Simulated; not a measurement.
# ZrO2 (Pca2_1): Te_O, q = +1, part 2 of 2

Wanted: the geometry of Te_O at charge +1 in ZrO2 (Pca2_1), and the states that it brings. We take a cell of 96 host atoms with 1 O taken out and 1 Te put in.

Plane-wave PAW DFT, PBEsol and r2SCAN; relaxation and single points of a defect supercell at fixed charge in a uniform background.

So far: Starting point; Geometry, PBEsol.

## 3. Levels and charges at this geometry

Level of this step: plane-wave PAW DFT, PBEsol; single point of a charged defect supercell on the structure relaxed with PBEsol; PAW set soft_1.

Defect states can disperse in a cell of this size, so the energy is taken again at a 2×2×2 shifted mesh, on the relaxed structure. This run also reports how far each state near the gap is spread, and the spin density at the nuclei.

The sampling is now a 2×2×2 shifted mesh.

Input file qp1_M1.point/input.yaml:

```yaml
crystal:
  checkpoint: "../qp1_M1.relax.run"
  host: checkpoint
total_charge: 1
basis:
  ecutwfc: 420
  xc_grid: 2
hamiltonian:
  xc: pbesol
  pseudopotentials: { kind: paw, paw: { folder: soft_1 }, xc_functional: pbe }
kpoints:
  mp_grid: { grid: [2, 2, 2], shift: [0.5, 0.5, 0.5] }
magnetization:
  spin_polarized: true
  initial_magnetization: 1
  spin_locking: { lock_magnetization: hard }
scf:
  occupations: { method: fermi_dirac, width: 0.01 }
  max_iter: 100
output:
  forces: true
  eigenvalues: true
  charged_corrections:
    epsilon: [5.41, 5.73, 5.43]
    static_epsilon: [22.67, 29.02, 27.41]
    defect_position: [0.268601, 0.730942, 0.500039]
  eigenstates: { localisation: true }
  populations: true
  efg: {}
  band_densities: [{ bands: [v1, v1] }, { bands: [c1, c1] }]
  write_density: true
  write_potential: true
  volumetric_format: npy
checkpoint:
  read: "../qp1_M1.relax.run"
  write: "../qp1_M1.point.run"
  compress: false
  write_wavefunctions: false
  write_every: 100000
```

Command:

```bash
$ dft run input.yaml --threads 8 --pin off --max-ram 22609MiB --backend cpu --events-out ev --progress --plain --runs-dir out
```

Numbers of over 12 decimals in the logs are rounded to 6 here.

The log of the run:

```text
[...]
crystal.checkpoint: the structure is that of <dir>, a `relax` run, at its step 11: its result, under pbesol at a charge of 1 e; 96 atoms read, 0 with a starting moment; crystal.structure_sha256 for this input is
Zr, Te: output.efg is read without spin–orbit coupling, which moves field gradients at and beside such atoms by some per cent and up to a factor of two; PAW files take it under magnetization.noncollinear and magnetization.spin_orbit
[...]
Crystal: 96 atoms, lattice volume = 1076.888 Å³
Basis set: ecut = 420 eV, 21045 PW (Γ), exchange–correlation on 144×160×144 points (8 copies of the dense FFT grid, shifted against one another)
Bands: 485, of which v1, the nominal top of the filled ones, is band 389 counted from 1 (388 counted from 0)
Symmetry: 1 space group operations
[...]
k-points: 4 of 8 (time reversal used)
[...]
Stability of the state it starts from, as read at its close in the collinear treatment: not read negative (Ritz values of 1 − χ₀K, real part plus size of imaginary part, from 1.1 to 2.0, by its mixing steps under no symmetry); [...]
Starting moments: Σ|m| = 1 μB on 96 of 96 sites; this step starts from the density that it was given
[...]
iter 1 solved again at ethr=5.41e-8 eV; its pass at ethr=3.10e-3 eV (dr2=4.21e-4 eV) is discarded
[...]
SCF iter   7: F=-174530.263177 eV  HF=-174530.263177 eV  |F-HF|=1.57e-9  |Δ(HF+E_count)|=   4.31e-9  Δρ=3.46e-7 (↑3.46e-7 ↓3.05e-7)  dr2=3.33e-9  dr2_m=1.84e-10  M=1.000 μB ∫|m|=1.083 μB  ethr=2.12e-12  ⟨swp⟩=7.0  Hψ=18942  notcnv=0
SCF 1 converged in 7 iterations: F = -174530.263177 eV  dr2 = 3.33e-9
[...]
SCF converged after 7 iterations
[...]
Magnetization: 1.0000 μB (389.0000 up, 388.0000 down)
Absolute magnetization: 1.0827 μB (∫|ρ↑−ρ↓|, with the PAW one-centre terms)
[...]
Per-site moments (μB) at R_I (Å): [(0.027479, 0.822564), (0.000373654, 0.830607), (9.833712180006964e-5, 0.830337), [... 93 left out ...]
Free energy (F): -174530.263177 eV
[...]
Internal energy: -174530.263177 eV  (E = F + TS)
E sigma→0 (E₀):  -174530.263177 eV
Fermi energy:    13.458344 (↑ 14.173329, ↓ 13.189014) eV
[...]
--- Forces (eV/Å), atoms counted from 1 ---
  atom   1  Zr     0.00286512     0.03166850    -0.02536056
  atom   2  Zr     0.00596764    -0.00467251    -0.00136246
  [... 1 atom left out ...]
  atom   4  Zr    -0.01299309    -0.00747170    -0.00962433
  [... 4 atoms left out ...]
  atom   9  O      0.01061634    -0.00612588     0.00757162
  [... 19 atoms left out ...]
  atom  29  Zr    -0.01021115    -0.00533417    -0.00294733
  [... 2 atoms left out ...]
  atom  32  Zr     0.01894531     0.00797215     0.00613406
  atom  33  O     -0.00281205    -0.00261132    -0.00152505
  [... 7 atoms left out ...]
  atom  41  O     -0.00439092    -0.00327076    -0.01469807
  [... 1 atom left out ...]
  atom  43  O      0.00367583    -0.00977066     0.00585118
  [... 4 atoms left out ...]
  atom  48  Te     0.01812987    -0.00419326     0.01306238
  [... 44 atoms left out ...]
  atom  93  O      0.00182062     0.02322243     0.00516153
  [... 3 atoms left out ...]
  max |Σ_I F_I| component: 2.51e-5 eV/Å
--- PAW observables at the nuclei: V_zz in 10²¹ V/m², potentials from the cell's mean, atoms counted from 1 ---
  atom   1  Zr V_zz =    -6.706363   η = 0.4770   by run symmetry: allowed
            electrostatic potential = -5926.744254 V   contact ρ = 507901.485607 e/Å³   contact ρ_s (e/Å³): all electrons +0.317056, valence +0.369314
  [... 4 lines on atoms farther from the defect left out ...]
  atom   4  Zr V_zz =   +16.863378   η = 0.5764   by run symmetry: allowed
[...]
atom   9  O  V_zz =    +2.985189   η = 0.2700   by run symmetry: allowed
[...]
atom  29  Zr V_zz =    +3.706000   η = 0.6559   by run symmetry: allowed
[...]
atom  32  Zr V_zz =    -8.693378   η = 0.6568   by run symmetry: allowed
[...]
atom  33  O  V_zz =    -2.916939   η = 0.2635   by run symmetry: allowed
[...]
atom  41  O  V_zz =    -3.621732   η = 0.4776   by run symmetry: allowed
[...]
atom  43  O  V_zz =    +1.224089   η = 0.5452   by run symmetry: allowed
[...]
atom  48  Te V_zz =   +65.326705   η = 0.0681   by run symmetry: allowed
[...]
atom  93  O  V_zz =    -3.059164   η = 0.9872   by run symmetry: allowed
[...]
F Makov-Payne    = n/a  (the rows are of the electrons' constant alone; dft place-levels tells what screens the charge)
[...]
--- Band table (eV; the first three rows and the last of 8) ---
[...]
[... further k-points left out ...]
--- Löwdin populations: 96 sites ---
  site symbol       q [e]    m [muB]
     0     Zr     10.6462     0.0844
     1     Zr     10.5616     0.0007
  [... 1 atom left out ...]
     3     Zr     10.8437     0.0275
  [... 4 atoms left out ...]
     8      O      6.6588     0.0107
  [... 19 atoms left out ...]
    28     Zr     10.7918     0.0146
  [... 2 atoms left out ...]
    31     Zr     10.7954    -0.0085
    32      O      6.6827     0.0063
  [... 7 atoms left out ...]
    40      O      6.6728     0.0432
  [... 1 atom left out ...]
    42      O      6.6728     0.0237
  [... 4 atoms left out ...]
    47     Te     15.4727     0.4417
  [... 44 atoms left out ...]
    92      O      6.6612     0.1996
  [... 3 atoms left out ...]
  spilling = 0.004150 (of n_electrons = 777.000000)
--- Band densities, each state counted as filled ---
  window                                       electrons  max residual (eV)  cut levels
  bands: [v1, v1]                    1.000000 + 1.000000             7.8e-5           0
  bands: [c1, c1]                    1.000000 + 1.000000             6.3e-5           0
```

Elapsed: 5.8 min, on 8 threads of Arm Neoverse V2, shared host; peak memory 15 GiB; 42 min of CPU time.

Under PBEsol at a 2×2×2 shifted mesh the largest force component on this structure is 0.03 eV/Å.

States next to the filling edge at the first k-point, on the run's own zero (eigenstates.tsv). The participation number counts the atoms that a state is spread over, of 96; bands count from 0.

```csv
spin,band,energy (eV),occupation,participation,largest share on,share
down,382,11.111,1.00,26.0,O41,0.11
down,383,11.165,1.00,36.9,O60,0.07
down,384,11.210,1.00,28.0,O60,0.08
down,385,11.253,1.00,24.2,O41,0.09
down,386,12.420,1.00,6.3,Te48,0.36
down,387,12.688,1.00,6.8,Te48,0.32
down,388,13.714,0.00,6.0,Te48,0.35
down,389,15.137,0.00,18.7,Zr27,0.18
down,390,15.322,0.00,50.0,Zr31,0.05
down,391,15.423,0.00,50.2,Zr50,0.05
down,392,15.445,0.00,55.8,Zr30,0.04
up,383,11.158,1.00,36.8,O60,0.07
up,384,11.202,1.00,26.7,O60,0.09
up,385,11.246,1.00,24.5,O65,0.10
up,386,12.327,1.00,6.4,Te48,0.36
up,387,12.573,1.00,7.0,Te48,0.31
up,388,13.232,1.00,5.8,Te48,0.35
up,389,15.130,0.00,18.8,Zr27,0.18
up,390,15.316,0.00,49.5,Zr31,0.05
up,391,15.415,0.00,51.0,Zr50,0.04
up,392,15.439,0.00,51.3,Zr29,0.05
up,393,15.446,0.00,56.8,Zr30,0.04
```

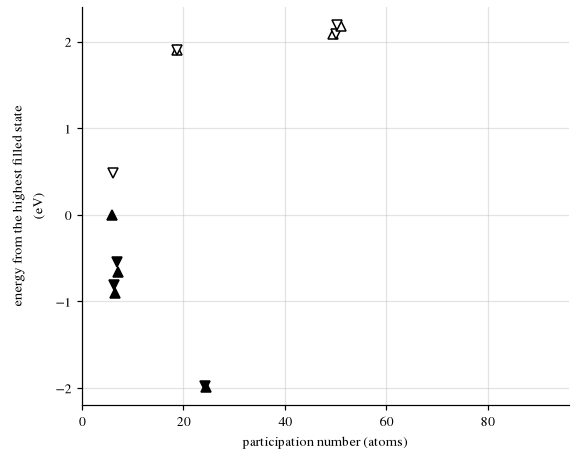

States next to the filling edge at the first k-point: energy against spread. Filled marks are occupied, open marks empty; triangles up and down are the spins.

Under PBEsol at the first k-point of a 2×2×2 shifted mesh, the highest filled state is spin up, spread over 6 of 96 atoms, and the lowest empty one, 0.48 eV above it, is spin down, spread over 6 of 96 atoms.

Valence electrons by atom (Löwdin), nearest atoms first, with the excess over far atoms of the same element, which can also hold differences between inequivalent host sites (the log counts sites from 0):

```csv
atom,distance from the centre (Å),electrons,excess
Te48,0.57,15.473,-
Zr1,2.33,10.646,0.066
O41,2.52,6.673,0.019
O9,2.53,6.659,0.005
O43,2.59,6.673,0.019
Zr29,2.62,10.792,0.212
Zr4,2.66,10.844,0.263
O33,2.78,6.683,0.029
```

The largest moments in the atoms' spheres: Te48 0.19, O93 0.18, O41 0.04, Zr1 0.03, O43 0.03, O62 0.01 μB.

Contact couplings A = (2/3) μ0 ge μB gN μN ρs / (2S h), for each element's most abundant magnetic isotope:

```csv
atom,isotope,distance from the centre (Å),contact spin density (e/Å³),A (MHz)
Te48,125Te,0.57,4.94,-1040.8
O93,17O,2.89,0.825,-74.1
O41,17O,2.52,0.249,-22.4
Zr1,91Zr,2.33,0.317,-19.6
Zr4,91Zr,2.66,0.302,-18.7
Zr78,91Zr,4.52,0.181,-11.2
O43,17O,2.59,0.107,-9.6
O62,17O,4.25,0.0844,-7.6
Zr32,91Zr,2.80,-0.121,7.5
Zr79,91Zr,4.05,-0.0980,6.1
```

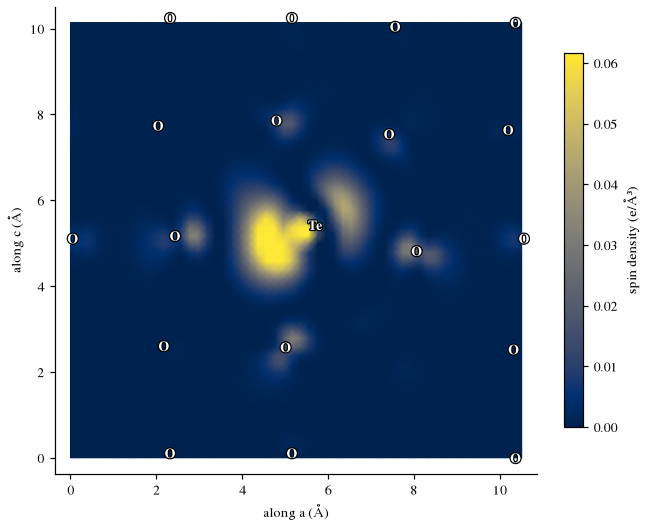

Spin density in the ac plane at fractional y = 0.731, through the centre, with atoms of O and Te within 0.45 Å of it.

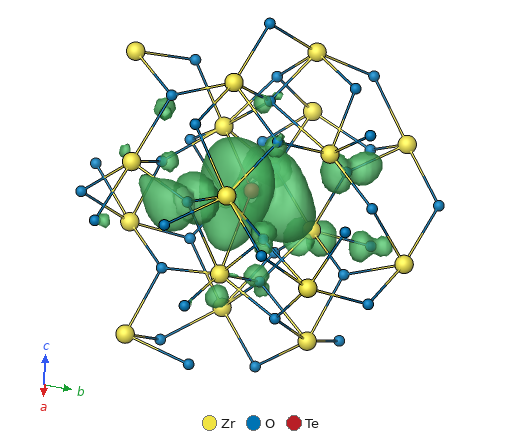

Surface of spin density = 0.011 e/Å³, which holds about 70 % of the integral of its size. Atoms within 5.5 Å of the centre are drawn.

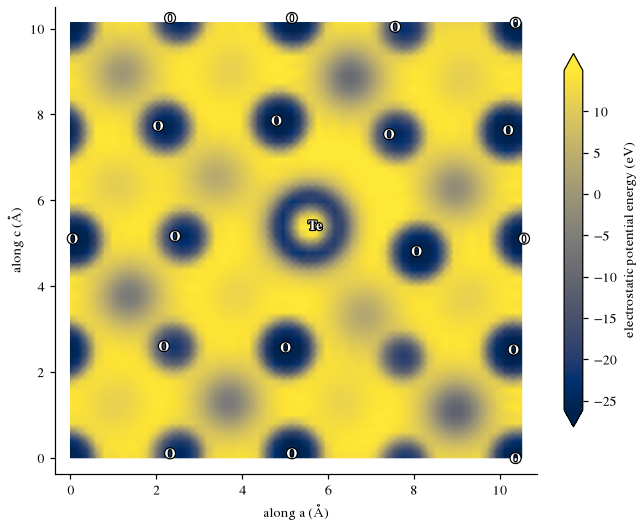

Electrostatic potential energy in the ac plane at fractional y = 0.731, through the centre, with atoms of O and Te within 0.45 Å of it. With pseudopotentials it is smooth inside the atoms' cores, unlike the true potential.

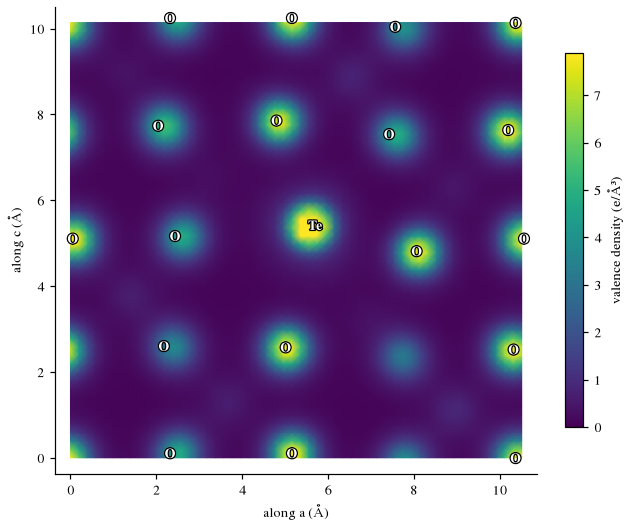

Valence density in the ac plane at fractional y = 0.731, through the centre, with atoms of O and Te within 0.45 Å of it. It is the smooth field of the valence electrons, not physical close to the nuclei.

## 4. Single point, r2SCAN

r2SCAN on the same structure is run to see how far the result rests on the functional, though not on the errors that semilocal functionals share; the sampling changes too, to one point at (¼, ¼, ¼), so differences hold both changes.

The sampling is now one point at (¼, ¼, ¼).

Input file qp1_M1.r2scan/input.yaml:

```yaml
crystal:
  checkpoint: "../qp1_M1.relax.run"
  host: checkpoint
total_charge: 1
basis:
  ecutwfc: 500
  xc_grid: 2
hamiltonian:
  xc: r2scan
  pseudopotentials: { kind: paw, paw: { folder: soft_1 } }
kpoints:
  mp_grid: { grid: [1, 1, 1], shift: [0.25, 0.25, 0.25] }
magnetization:
  spin_polarized: true
  initial_magnetization: 1
  spin_locking: { lock_magnetization: hard }
scf:
  occupations: { method: fermi_dirac, width: 0.01 }
  max_iter: 100
output:
  forces: true
  eigenvalues: true
  charged_corrections:
    epsilon: [5.41, 5.73, 5.43]
    static_epsilon: [22.67, 29.02, 27.41]
    defect_position: [0.268601, 0.730942, 0.500039]
checkpoint:
  write: "../qp1_M1.r2scan.run"
  compress: false
  write_wavefunctions: false
  write_every: 100000
```

The log of the run:

```text
[...]
Warning: This run holds its total moment fixed (magnetization.spin_locking.lock_magnetization: hard) and mixes its density by anderson or broyden (scf.mixing.algorithm, typed or taken by auto). [...]
[...]
Crystal: 96 atoms, lattice volume = 1076.888 Å³
Basis set: ecut = 500 eV, 27347 PW (Γ), exchange–correlation on 160×180×150 points (8 copies of the dense FFT grid, shifted against one another)
Bands: 485, of which v1, the nominal top of the filled ones, is band 389 counted from 1 (388 counted from 0)
Symmetry: 1 space group operations
[...]
k-points: 1
[...]
Starting moments: Σ|m| = 1 μB on 2 of 96 sites
[...]
Fermi energy:    13.561836 (↑ 14.284236, ↓ 13.340195) eV
[...]
--- Forces (eV/Å), atoms counted from 1 ---
  atom   1  Zr    -0.03246875     0.06701385     0.03817635
  atom   2  Zr    -0.04825479     0.04367614     0.02573895
  [... 1 atom left out ...]
  atom   4  Zr    -0.10780209    -0.00039372     0.10385659
  [... 4 atoms left out ...]
  atom   9  O      0.01207267    -0.02433098    -0.07328151
  [... 19 atoms left out ...]
  atom  29  Zr     0.08017098     0.02074328     0.00673823
  [... 2 atoms left out ...]
  atom  32  Zr     0.00548216    -0.07678346    -0.11842816
  atom  33  O     -0.04084660     0.00201308     0.03178437
  [... 7 atoms left out ...]
  atom  41  O     -0.04649485     0.07975668     0.02450527
  [... 1 atom left out ...]
  atom  43  O     -0.02109996     0.02132914    -0.02798599
  [... 4 atoms left out ...]
  atom  48  Te     0.01844551    -0.01457038    -0.11156210
  [... 44 atoms left out ...]
  atom  93  O      0.03419369    -0.06592672     0.02503877
  [... 3 atoms left out ...]
  max |Σ_I F_I| component: 8.00e-3 eV/Å
[...]
--- Band table (eV) ---
[...]
[key lines of the parts left out:]
SCF converged after 15 iterations
Magnetization: 1.0000 μB (389.0000 up, 388.0000 down)
Free energy (F): -177253.198041 eV
```

Elapsed: 2 min, on 8 threads; peak memory 6.4 GiB; 15 min of CPU time.

Under r2SCAN at one point at (¼, ¼, ¼) the largest force component on this structure is 0.12 eV/Å, so it isn't at rest in these settings. Filled and empty levels lie 0.97 eV apart, against 0.48 eV under PBEsol at the same k-points.

The largest moments in the atoms' spheres: Te48 0.21, O93 0.20, O41 0.04, Zr1 0.03, O43 0.03, O62 0.02 μB.

From the caveats of place-levels on the PBEsol run of this state at a 2×2×2 shifted mesh, each cut to its opening words:

- charge +1 (1 μB): it parts from the run at its places by a charge that spreads by about 2 Å along one vector (1.6 Å or more is wide), by its potential at epsilon [5.41, 5.73, [...]
- charge +1 (1 μB): its displacements don't fall off away from the defect: farther atoms stand 0.078 Å off the host's places

## 5. Outcome

| Quantity | Value |
| --- | --- |
| charge | +1 |
| total moment | 1.00 μB, locked in the input |
| energy gained in the first finished relaxation of this state as set up | 17.11 eV, from the randomly displaced start |
| largest displacement from the ideal sites (PBEsol) | 0.70 Å |
| neighbours of Te48 (PBEsol) | O 2.40, O 2.57, Zr 2.58, O 2.63, Zr 2.64, Zr 2.70 Å |
| correction by place-levels, image charge and alignment (PBEsol) | 0.33 eV |
| move of Te48 off its site | 0.58 Å |
| highest filled state at the first k-point | spin up, spread over 6 of 96 atoms |
| lowest empty state at the first k-point | 0.48 eV above it, spin down, spread over 6 of 96 atoms |
| largest contact hyperfine coupling | -1041 MHz (125Te, Te48) |
| largest moment in an atom's sphere | 0.21 μB on Te48; 1 other comes within a tenth of that |

In words: At charge +1 the cell relaxes by 17.11 eV from its start (a figure that depends in part on that start) in its first finished relaxation; after the last one (PBEsol) atoms stand up to 0.70 Å from the ideal sites; at the first k-point the highest filled state is spread over 6 of 96 atoms and the lowest empty one lies 0.48 eV above it. place-levels (PBEsol) holds charge +1 at 1 μB, and puts (+1/0) at 1.78 eV above the valence top, with a gap of 3.86 eV. The energy fell by 17.108 eV from the randomly displaced start; against the sites as typed, Zr32 ends farthest off, by 0.70 Å, once the mean shift is taken out. Against a neutral run at the same places, place-levels reads the difference in charge as wide (2.03 Å where it is widest against the cell, wide from 1.62 Å); the carrier so read can be that of either run. What this leaves open: PBEsol makes the gap too small and tends to spread out bound carriers; spin–orbit coupling, which can matter with heavy atoms, is left out.

[Logs are printed without paths, hosts, clocks, repeated set-up lines and the standing remarks that a program may print on its own settings, such as how far it seeks lower states.]

[Hosts, paths, dates, database ids (printed as entryN), source tags and the programs' standing remarks are cut or masked in the printed files.]

[A defect's name tells the site on which it was built; relaxed atoms can leave that site.]

[For some hosts the program warned that the k-mesh of the response run may be too coarse for force constants and the static dielectric constant; such warnings are not shown here.]
